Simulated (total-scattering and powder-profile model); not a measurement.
# Reading crystallite size from peak widths: Ti₂NiSe₄

Ti₂NiSe₄ in the monoclinic space group C2/m; a = 13.356 Å, b = 3.592 Å, c = 6.171 Å and β = 117.3° (computed by DFT). The lines were simulated for Cu Kα₁ and Kα₂ radiation with everything equal but the crystallites: large ones, ones of 100 nm and 50 nm, and ones with a microstrain of 0.2 %. The left panel shows the shape that the simulation gives one line, without its neighbours; the right one shows the widths of all lines. All widths are those of the Kα₁ line alone; the Kα₂ line beside it widens the peak that is measured.

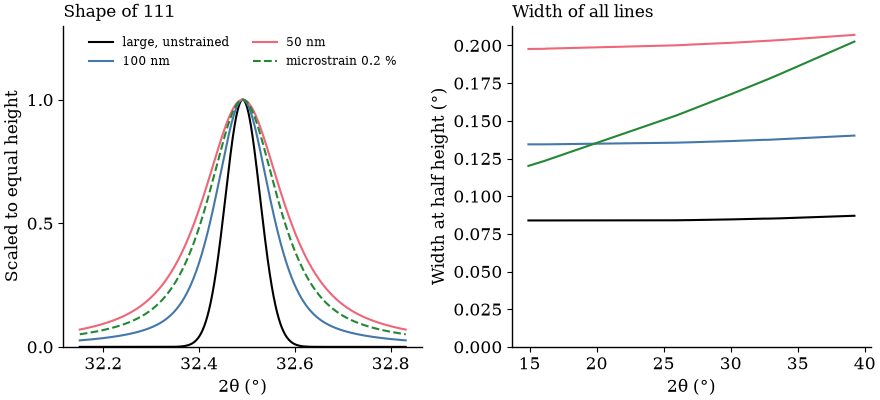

(111) at 32.5° is 0.085° wide for large, unstrained crystallites, which is the instrument's share, and 0.203° for crystallites of 50 nm. Scherrer's formula D = 0.9λ/(β cos θ), with the difference of 0.118° as β, gives 70 nm against the 50 nm put in; the two widths don't simply add, since the instrument's part is Gaussian and that of the size Lorentzian. Microstrain, a spread of the lattice constants, broadens lines by 4ε tan θ and so acts most at high angles (0.120° to 0.203° wide over this range at 0.2 %), while the size broadens them by 1/cos θ, nearly evenly at low angles. That difference tells the two apart. Whether Ti₂NiSe₄ takes this structure at room conditions isn't tested here.
